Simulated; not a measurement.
# What a G0W0 run costs: sizes and times

Can the wall time of a G0W0 run be told in advance from bands, plane waves and k points?

Gaps and energies not marked as measured are computed: unnamed code, G0W0 at full frequency, plane waves, PAW.

In doubt: masses and optical values from hybrid runs of this build are listed as unsure (in some of the runs), which bears on the screening that GW takes from such a start.

### Step 1. The runs

All ran on 1 × NVIDIA GB200 (shared by 2 runs) with 24 threads of Arm Neoverse V2, shared host. The work measure is filled bands × summed bands × irreducible k × q points × (plane waves + screening plane waves² / 50), a rough count of the transforms and matrix updates.

```csv
crystal,atoms,start,mesh,irreducible k,filled,summed,plane waves,screening waves,log10 work,time,memory (GiB)
CaZrS3 (Pnma),20,"LDA, hard PAW",2×2×2,8,80,486,12093,393,10.58,8.13 s,2.7
CdWO4 (P2/c),12,LDA,4×2×4,20,58,171,2943,117,10.31,8.22 s,1.4
CdWO4 (P2/c),12,LDA,4×2×4,20,58,379,2943,313,10.84,9.6 s,1.8
LaRhO3 (Pnma),20,"LDA, hard PAW",2×2×2,8,92,526,15997,431,10.79,10.1 s,3.4
NaTaO3 (Pnma),20,LDA,2×2×2,8,80,1062,4555,999,11.12,13.7 s,3.0
LaRhO3 (Pnma),20,LDA,2×2×2,8,92,1027,4875,943,11.14,15.5 s,3.2
SnWO4 (Pnna),24,r2SCAN,2×2×4,12,104,264,8317,167,10.67,16.6 s,2.7
P2Ir (P2_1/c),12,"LDA, hard PAW",4×2×4,20,82,473,6449,399,11.38,18.2 s,3.2
CaTiO3 (Perovskite),20,"LDA, hard PAW",4×2×4,18,80,513,14409,427,11.63,45.8 s,5.3
LaNbO4 (C2/c),12,LDA,4×4×4,24,48,811,3257,749,11.94,60.8 s,4.4
Sr2Nb2O7 (Cmc2_1),22,"LDA, hard PAW",4×4×2,14,88,502,19227,407,11.65,66.5 s,5.7
```

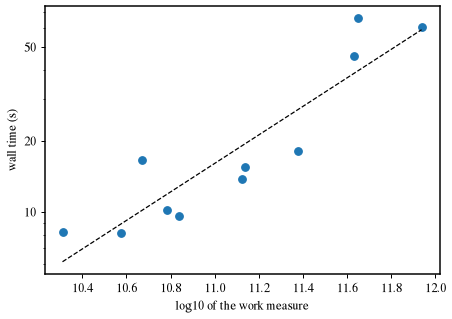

Wall time against the work measure.

A straight line through these points gives log10(time in s) = 0.60 × log10(work) −5.45, with a scatter of a factor of 1.4.

### Step 2. A new case

CrPbO4 (Crocoite): 24 atoms, start LDA, 2×2×2 mesh with 8 irreducible points, 104 filled and 1022 summed bands, 6843 plane waves, 921 in the screening.

Q: How long should it take?

Its work measure is 10^11.21, for which the line gives 21 s. It took 16 s, within the scatter.

### Step 3. Summary of results

| Property | Result |
| --- | --- |
| fitted power | 0.60 |
| scatter | a factor of 1.4 |
| range of times | 8.1 s to 66 s |

Time grows as the power 0.60 of the work measure, with a scatter of a factor of 1.4. A power well under one suggests that fixed costs and idle hardware weigh on the small runs, or that the measure overcounts the large ones. No start is a hybrid. The hardware was shared, which accounts for part of the scatter.

[Logs are printed without paths, hosts, clocks, repeated set-up lines and the standing remarks that a program may print on its own settings, such as how far it seeks lower states.]

[Hosts, paths, dates, database ids (printed as entryN), source tags and the programs' standing remarks are cut or masked in the printed files.]
